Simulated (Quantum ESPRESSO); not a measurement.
# SnO monolayer: density of states by element and shell

SnO monolayer, with a = 3.759 Å in the plane. A PBEsol calculation by Quantum ESPRESSO (a plane-wave cutoff of 544 eV and 8 × 8 × 1 k-points). The curves are smoothed (Gaussian, σ = 0.28 eV). Zero is the top of the valence band.

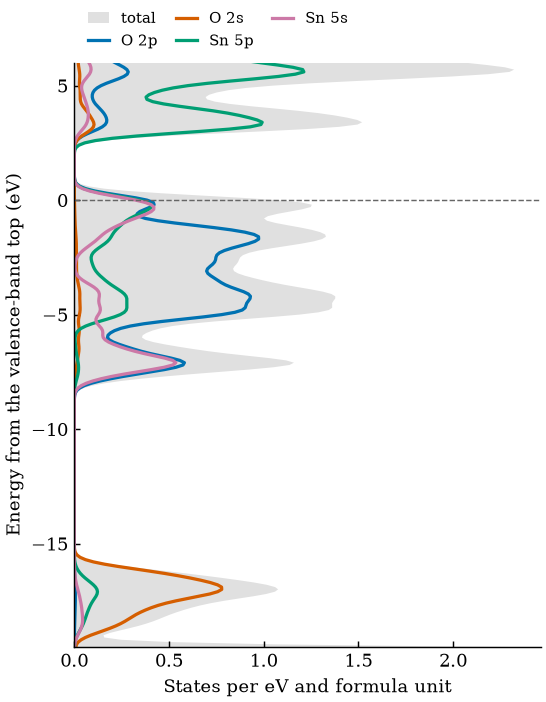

**Which shell makes up most of the top of the valence band?** A mix of Sn 5s (34 %), O 2p (32 %) and Sn 5p (32 %), counted over the uppermost 1 eV.

**Where in the plot is the highest peak of filled states, and what makes it?** Near −4.2 eV; mostly O 2p (68 %) with Sn 5p (20 %).

**What are the lowest empty states made of?** Mostly Sn 5p (63 %) with O 2p (12 %), counted over 1.5 eV from the edge.

PBEsol as a rule gives too small a gap.

Wall times in the study that this comes from, which may hold more runs than are used here (PBEsol, SnO, 4 atoms, k-mesh 8×8×1, cutoff 544.2 eV), all on 8 MPI ranks of Arm Neoverse N1, shared host:

| program | run | wall time |
| --- | --- | --- |
| Quantum ESPRESSO's pw.x | SCF | 77 s |
| Quantum ESPRESSO's projwfc.x | projections | 1.5 s |

Each time is that of one step. Some steps read the files of earlier runs, which need not all be listed here.

[This study's Quantum ESPRESSO runs used version 7.5.]
